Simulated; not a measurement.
## BaTiO3 (Pm-3m): the gap up the ladder of methods

What gap does each level of theory give for BaTiO3 (Pm-3m), and in what time?

Program: an electronic-structure code. Level of theory: density functionals, hybrids and G0W0, plane waves, PAW. Results are calculated unless marked as measured.

**The experiments to reproduce.**

- Gap 3.2 eV: optical gap from first-derivative diffuse reflectance spectrum; UV-vis diffuse reflectance; powder (“Influence of Rapid Heat Treatment on the Photocatalytic Activity and Stability of Barium Titanates Against a Broad Range of Pollutants”, 2024, pmc:11596716).

- Gap 3.28 eV: optical gap from first-derivative diffuse reflectance spectrum; UV-vis diffuse reflectance; powder (commercial cubic reference powder, crystallite size 31.8 nm) (“Influence of Rapid Heat Treatment on the Photocatalytic Activity and Stability of Barium Titanates Against a Broad Range of Pollutants”, 2024, pmc:11596716).

Most raw output is cut from this account.

In doubt: masses and optical values from hybrid runs of this build are listed as unsure (step 11), which bears on the screening that GW takes from such a start.

### 1. Starting point

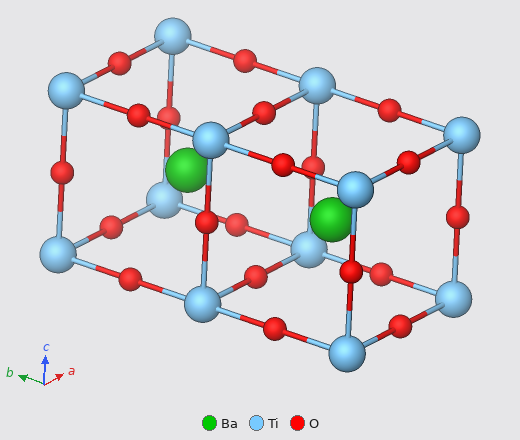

Start, viewed from a free direction; barium green, titanium blue, oxygen red. 1×2×1 cells are drawn. Some periodic images of atoms are drawn too.

The cell and positions come from the Crystallography Open Database and are kept as given unless a step says otherwise. Spin-orbit coupling is left out unless a step names it. The default PAW set here is soft_1. Its files were made with PBE; for other functionals the partial waves and projectors stay those of PBE.

### 2. LDA on the 6×6×6 mesh

This step: DFT, LDA, plane waves, PAW.

Input file input.yaml:

```yaml
crystal:
  lattice:
    - [4.006, 0.0, 0.0]
    - [0.0, 4.006, 0.0]
    - [0.0, 0.0, 4.006]
  atoms:
    - { symbol: Ba, position: [0.5, 0.5, 0.5] }
    - { symbol: Ti, position: [0.0, 0.0, 0.0] }
    - { symbol: O, position: [0.5, 0.0, 0.0] }
    - { symbol: O, position: [0.0, 0.5, 0.0] }
    - { symbol: O, position: [0.0, 0.0, 0.5] }
kpoints:
  mp_grid: { grid: [6, 6, 6] }
  band_path:
    path: [[0.0, 0.0, 0.0], [0.0, 0.5, 0.0], [0.5, 0.5, 0.0], [0.5, 0.5, 0.5]]
    npoints: 1
hamiltonian:
  xc: lda
  pseudopotentials: { kind: paw, paw: { folder: "./paw" } }
scf:
  occupations: { method: fixed }
  n_extra_bands: 5
output:
  eigenvalues: true
```

The run is started by

```
$ dft run input.yaml --threads 3 --pin off --max-ram 92160MiB --backend cuda --events-out ev --progress --plain --runs-dir out --devices 1 --max-vram 13GiB
```

Elapsed: 10 s, on 1 × NVIDIA H100 80GB HBM3 (shared by 6 runs) with 3 threads of AMD EPYC 7R13 (Zen 3), shared host; peak memory 0.91 GiB; 3.3 s of CPU time.

Numbers from this step:

- gap: 1.723 eV
- valence top at: R
- conduction bottom at: Γ
- least direct gap: 1.822 eV

Over mesh and listed points the gap is 1.723 eV, from k = (0.500, 0.500, 0.500) to k = Γ. The least direct gap found is 1.822 eV, at k = Γ. The program's warnings for this run: pseudo functional mismatch.

### 3. PBEsol on the 6×6×6 mesh

This step: DFT, PBEsol, plane waves, PAW.

Edit input.yaml of step 2 so:

```diff
@@ -17,3 +17,3 @@
 hamiltonian:
-  xc: lda
+  xc: pbesol
   pseudopotentials: { kind: paw, paw: { folder: "./paw" } }
@@ -24 +24,5 @@
   eigenvalues: true
+  write_density: true
+  write_potential: true
+  elf: true
+  volumetric_format: npy
```

It took 9.6 s on 1 × NVIDIA H100 80GB HBM3 (shared by 6 runs) with 3 threads; peak memory 0.91 GiB.

This step gave:

| Quantity | Value |
| --- | --- |
| gap | 1.765 eV |
| valence top at | R |
| conduction bottom at | Γ |
| least direct gap | 1.866 eV |

Over mesh and listed points the gap is 1.765 eV, from k = (0.500, 0.500, 0.500) to k = Γ. The least direct gap found is 1.866 eV, at k = Γ. PBEsol against LDA: 1.765 − 1.723 = +0.042 eV, with the same mesh, files and cutoff, and both edges at the same k points. The program's warnings for this run: pseudo functional mismatch.

### 4. PBE on the 6×6×6 mesh

Levels along a band path and on the mesh show where this functional puts the band edges.

This step: DFT, PBE, plane waves, PAW.

input.yaml, the sections that differ from step 3:

```yaml
kpoints:
  mp_grid: { grid: [6, 6, 6] }
  band_path:
    path:
      - [[0.0, 0.0, 0.0], [0.0, 0.5, 0.0], [0.5, 0.5, 0.0], [0.0, 0.0, 0.0], [0.5, 0.5, 0.5], [0.0, 0.5, 0.0]]
      - [[0.5, 0.5, 0.5], [0.5, 0.5, 0.0]]
    npoints: 10
hamiltonian:
  xc: pbe
  pseudopotentials: { kind: paw, paw: { folder: "./paw" } }
scf:
  occupations: { method: fermi_dirac, width: 0.02 }
  n_extra_bands: 5
# crystal, output: as in step 3
```

It took 17 s on 1 × NVIDIA H100 80GB HBM3 (shared by 6 runs) with 3 threads; peak memory 0.93 GiB.

This step gave:

| Property | Result |
| --- | --- |
| gap | 1.809 eV |
| valence top at | R |
| conduction bottom at | Γ |
| least direct gap | 1.912 eV |

Over mesh and path the gap is 1.809 eV, from k = (0.500, 0.500, 0.500) to k = Γ. The least direct gap found is 1.912 eV, at k = Γ. PBE against PBEsol: 1.809 − 1.765 = +0.044 eV, with the same mesh, files and cutoff, and both edges at the same k points.

### 5. PBE+SOC on the 6×6×6 mesh

This run has two-component orbitals with spin-orbit coupling.

This step: DFT, PBE with spin-orbit coupling, plane waves, PAW.

Input file input.yaml:

```yaml
crystal:
  lattice:
    - [4.006, 0.0, 0.0]
    - [0.0, 4.006, 0.0]
    - [0.0, 0.0, 4.006]
  atoms:
    - { symbol: Ba, position: [0.5, 0.5, 0.5] }
    - { symbol: Ti, position: [0.0, 0.0, 0.0] }
    - { symbol: O, position: [0.5, 0.0, 0.0] }
    - { symbol: O, position: [0.0, 0.5, 0.0] }
    - { symbol: O, position: [0.0, 0.0, 0.5] }
kpoints:
  mp_grid: { grid: [6, 6, 6] }
  band_path:
    path: [[0.0, 0.0, 0.0], [0.0, 0.5, 0.0], [0.5, 0.5, 0.0], [0.5, 0.5, 0.5]]
    npoints: 1
hamiltonian:
  xc: pbe
  pseudopotentials: { kind: paw_fr, paw: { folder: "./paw" } }
scf:
  occupations: { method: fixed }
  n_extra_bands: 10
magnetization:
  noncollinear: true
  spin_orbit: true
output:
  eigenvalues: true
```

Elapsed: 14 s, on 1 × NVIDIA H100 80GB HBM3 (shared by 6 runs) with 3 threads; peak memory 1 GiB.

This step gave:

```yaml
gap: 1.793 eV
valence_top_at: R
conduction_bottom_at: Γ
least_direct_gap: 1.854 eV
```

Over mesh and listed points the gap is 1.793 eV, from k = (0.500, 0.500, 0.500) to k = Γ. The least direct gap found is 1.854 eV, at k = Γ. PBE+SOC against PBE: 1.793 − 1.809 = −0.016 eV, with the same mesh, set of files (read in its fully relativistic form for the spin-orbit run) and cutoff, and both edges at the same k points. The spin-orbit run sees mesh and listed points alone, so its gap is an upper bound: the coupling can move an edge off these points, and the change over the zone, its sign included where it is small, is not known.

### 6. r2SCAN on the 6×6×6 mesh

r2SCAN is a meta-GGA: it depends on the kinetic-energy density as well as on the density and its gradient.

This step: DFT, r2SCAN, plane waves, PAW.

input.yaml, the sections that differ from step 5:

```yaml
hamiltonian:
  xc: r2scan
  pseudopotentials: { kind: paw, paw: { folder: "./paw" } }
scf:
  occupations: { method: fixed }
  n_extra_bands: 5
output:
  eigenvalues: true
  write_density: true
  write_potential: true
  elf: true
  volumetric_format: npy
# crystal, kpoints: as in step 5
# magnetization: removed
```

Wall time 15 s (1 × NVIDIA H100 80GB HBM3 (shared by 6 runs) with 3 threads); peak memory 0.99 GiB.

This step gave:

| Property | Result |
| --- | --- |
| gap | 2.155 eV |
| valence top at | R |
| conduction bottom at | Γ |
| least direct gap | 2.266 eV |

Over mesh and listed points the gap is 2.155 eV, from k = (0.500, 0.500, 0.500) to k = Γ. The least direct gap found is 2.266 eV, at k = Γ. r2SCAN against PBE: 2.155 − 1.809 = +0.346 eV. The runs also differ in plane-wave cutoff (420 eV and 500 eV), so how much of this comes from the functional alone is not known.

### 7. HSE06 on the 4×4×4 mesh

HSE06 mixes in a quarter of exact exchange at short range.

This step: DFT, HSE06, plane waves, PAW.

input.yaml, the sections that differ from step 6:

```yaml
kpoints:
  mp_grid: { grid: [4, 4, 4] }
  band_path:
    path: [[0.0, 0.0, 0.0], [0.0, 0.5, 0.0], [0.5, 0.5, 0.0], [0.5, 0.5, 0.5]]
    npoints: 1
hamiltonian:
  xc: hse06
  pseudopotentials: { kind: paw, paw: { folder: "./paw" } }
output:
  eigenvalues: true
# crystal, scf: as in step 6
```

Elapsed: 28 s, on 1 × NVIDIA H100 80GB HBM3 (shared by 6 runs) with 3 threads; peak memory 1.1 GiB; 12 s of CPU time.

This step gave:

- gap: 3.186 eV
- valence top at: R
- conduction bottom at: Γ
- least direct gap: 3.272 eV
- exact-exchange fraction: 0.25

Over mesh and listed points the gap is 3.186 eV, from k = (0.500, 0.500, 0.500) to k = Γ. The least direct gap found is 3.272 eV, at k = Γ. HSE06 against PBE: 3.186 − 1.809 = +1.377 eV. The runs also differ in mesh (6×6×6 and 4×4×4), so how much of this comes from the functional alone is not known.

### 8. PBE0 on the 4×4×4 mesh

PBE0 mixes in a quarter of exact exchange at all distances.

This step: DFT, PBE0, plane waves, PAW.

Edit input.yaml of step 7 so:

```diff
@@ -17,3 +17,3 @@
 hamiltonian:
-  xc: hse06
+  xc: pbe0
   pseudopotentials: { kind: paw, paw: { folder: "./paw" } }
```

Run time: 19 s. Hardware: 1 × NVIDIA H100 80GB HBM3 (shared by 6 runs) with 3 threads; peak memory 1.1 GiB.

This step gave:

| Quantity | Value |
| --- | --- |
| gap | 3.930 eV |
| valence top at | R |
| conduction bottom at | Γ |
| least direct gap | 4.001 eV |
| exact-exchange fraction | 0.25 |

Over mesh and listed points the gap is 3.930 eV, from k = (0.500, 0.500, 0.500) to k = Γ. The least direct gap found is 4.001 eV, at k = Γ. PBE0 against HSE06: 3.930 − 3.186 = +0.744 eV, with the same mesh, files and cutoff, and both edges at the same k points.

### 9. DDH-PBE0 on the 4×4×4 mesh

The input asks for a share of exact exchange of one over the crystal's ε∞, which the program works out first.

This step: DFT, dielectric-dependent PBE0 (fraction 1/eps_inf of PBE), plane waves, PAW.

Edit input.yaml of step 8 so:

```diff
@@ -11,2 +11,3 @@
     - { symbol: O, position: [0.0, 0.0, 0.5] }
+  host: atoms
 kpoints:
@@ -17,3 +18,6 @@
 hamiltonian:
-  xc: pbe0
+  xc:
+    exchange: pbe
+    correlation: pbe
+    exx: { coeff: inverse_dielectric }
   pseudopotentials: { kind: paw, paw: { folder: "./paw" } }
```

Wall time 37 s (1 × NVIDIA H100 80GB HBM3 (shared by 6 runs) with 3 threads); peak memory 1.3 GiB.

This step gave:

| Property | Result |
| --- | --- |
| gap | 3.035 eV |
| valence top at | R |
| conduction bottom at | Γ |
| least direct gap | 3.119 eV |
| exact-exchange fraction | 0.1495 |

Over mesh and listed points the gap is 3.035 eV, from k = (0.500, 0.500, 0.500) to k = Γ. The least direct gap found is 3.119 eV, at k = Γ. DDH-PBE0 against PBE0: 3.035 − 3.930 = −0.895 eV, with the same mesh, files and cutoff, and both edges at the same k points.

### 10. G0W0@PBE, 4×4×4 mesh, 509 empty bands, screening to 230 eV

G0W0 replaces the xc potential by a self-energy built once from the orbitals of the start. Levels are corrected in the window of bands that the input names, at points of the mesh.

This step: G0W0 on PBE, plane waves, PAW.

Input file input.yaml:

```yaml
crystal:
  lattice:
    - [4.006, 0.0, 0.0]
    - [0.0, 4.006, 0.0]
    - [0.0, 0.0, 4.006]
  atoms:
    - { symbol: Ba, position: [0.5, 0.5, 0.5] }
    - { symbol: Ti, position: [0.0, 0.0, 0.0] }
    - { symbol: O, position: [0.5, 0.0, 0.0] }
    - { symbol: O, position: [0.0, 0.5, 0.0] }
    - { symbol: O, position: [0.0, 0.0, 0.5] }
kpoints:
  mp_grid: { grid: [4, 4, 4] }
hamiltonian:
  xc: pbe
  pseudopotentials: { kind: paw, paw: { folder: "./paw" } }
scf:
  occupations: { method: fixed }
gw:
  n_empty_bands: 509
  ecut_chi: 230.0
  qp_bands: [v2, c2]
  qp_kpoints: band_edges
  screening: { model: contour_deformation }
```

Elapsed: 27 s, on 1 × NVIDIA H100 80GB HBM3 (shared by 6 runs) with 3 threads; peak memory 1.6 GiB.

This step gave:

```
bands summed                                    : 529
RPA ε∞ on this mesh (eigenvalues)               : 6.989, 6.989, 6.989
plane waves in the screening matrix             : 485
G0W0 gap over the corrected points              : 3.199 eV
k of the valence top                            : -0.5, -0.5, -0.5
k of the conduction bottom                      : 0, 0, 0
starting gap on the mesh                        : 1.791 eV
Z at the valence top                            : 0.7018
Z at the conduction bottom                      : 0.7231
least direct G0W0 gap over the corrected points : 3.323 eV
```

Over 9 of 10 irreducible mesh points the G0W0 gap is 3.199 eV, from k = (-0.500, -0.500, -0.500) to k = Γ. The PBE gap of this run on the mesh is 1.791 eV. The two states that bound the G0W0 gap lie that far apart at the start, so the correction of the gap is 3.199 − 1.791 = +1.408 eV.

### 11. G0W0@HSE06, 4×4×4 mesh, 236 empty bands, screening to 138 eV

This step: G0W0 on HSE06, plane waves, PAW.

Edit input.yaml of step 10 so:

```diff
@@ -14,3 +14,3 @@
 hamiltonian:
-  xc: pbe
+  xc: hse06
   pseudopotentials: { kind: paw, paw: { folder: "./paw" } }
@@ -19,4 +19,4 @@
 gw:
-  n_empty_bands: 509
-  ecut_chi: 230.0
+  n_empty_bands: 236
+  ecut_chi: 138
   qp_bands: [v2, c2]
```

It took 37 s on 1 × NVIDIA H100 80GB HBM3 (shared by 6 runs) with 3 threads; peak memory 1.4 GiB; 22 s of CPU time.

Numbers from this step:

```
bands summed                                    : 256
RPA ε∞ on this mesh (eigenvalues)               : 4.877, 4.877, 4.877
plane waves in the screening matrix             : 251
G0W0 gap over the corrected points              : 3.407 eV
k of the valence top                            : -0.5, -0.5, -0.5
k of the conduction bottom                      : 0, 0, 0
starting gap on the mesh                        : 3.186 eV
Z at the valence top                            : 0.7543
Z at the conduction bottom                      : 0.7698
least direct G0W0 gap over the corrected points : 3.530 eV
```

Over 8 of 10 irreducible mesh points the G0W0 gap is 3.407 eV, from k = (-0.500, -0.500, -0.500) to k = Γ. The HSE06 gap of this run on the mesh is 3.186 eV. The two states that bound the G0W0 gap lie that far apart at the start, so the correction of the gap is 3.407 − 3.186 = +0.221 eV. G0W0@HSE06 against G0W0@PBE with 256 bands (a further run, in the table below): 3.407 − 3.151 = +0.256 eV, with the same mesh, files and cutoffs, and both edges at the same k points.

### 12. G0W0@LDA, 4×4×4 mesh, 236 empty bands, screening to 138 eV

This step: G0W0 on LDA, plane waves, PAW.

Edit input.yaml of step 11 so:

```diff
@@ -14,3 +14,3 @@
 hamiltonian:
-  xc: hse06
+  xc: lda
   pseudopotentials: { kind: paw, paw: { folder: "./paw" } }
```

It took 17 s on 1 × NVIDIA H100 80GB HBM3 (shared by 6 runs) with 3 threads; peak memory 1.2 GiB.

Numbers from this step:

```
bands summed                                    : 256
RPA ε∞ on this mesh (eigenvalues)               : 7.275, 7.275, 7.275
plane waves in the screening matrix             : 251
G0W0 gap over the corrected points              : 3.217 eV
k of the valence top                            : -0.5, -0.5, -0.5
k of the conduction bottom                      : 0, 0, 0
starting gap on the mesh                        : 1.706 eV
Z at the valence top                            : 0.7053
Z at the conduction bottom                      : 0.7269
least direct G0W0 gap over the corrected points : 3.320 eV
```

Over 9 of 10 irreducible mesh points the G0W0 gap is 3.217 eV, from k = (-0.500, -0.500, -0.500) to k = Γ. The LDA gap of this run on the mesh is 1.706 eV. The two states that bound the G0W0 gap lie that far apart at the start, so the correction of the gap is 3.217 − 1.706 = +1.511 eV. G0W0@LDA against G0W0@HSE06 with 256 bands: 3.217 − 3.407 = −0.190 eV, with the same mesh, files and cutoffs, and both edges at the same k points. The program's warnings for this run: pseudo functional mismatch.

(Part 1 of 2 ends here.)

[Paths, hosts, dates, memory and timing lines, banners, echoed tables and standing remarks are left out of the program output.]

[Logs are printed without paths, hosts, clocks, repeated set-up lines and the standing remarks that a program may print on its own settings, such as how far it seeks lower states.]

[Runs of the session that timed out or met a known fault of the program may be left out.]

[Cells called generated may have been cut or substituted from an entry of the Crystallography Open Database or the Materials Project.]

[Hosts, paths, dates, database ids (printed as entryN), source tags and the programs' standing remarks are cut or masked in the printed files.]

[Where an RPA ε∞ is given, it is that of the G0W0 mesh and is not shown converged in it. Names of k-points follow the symmetry that the program found, which can be lower than the space group named. Band edges on a path are those of the sampled points; other points can move an edge, and change direct to indirect where valleys lie close.]

[Hybrid gaps are those of their k-mesh and are not shown converged in it.]
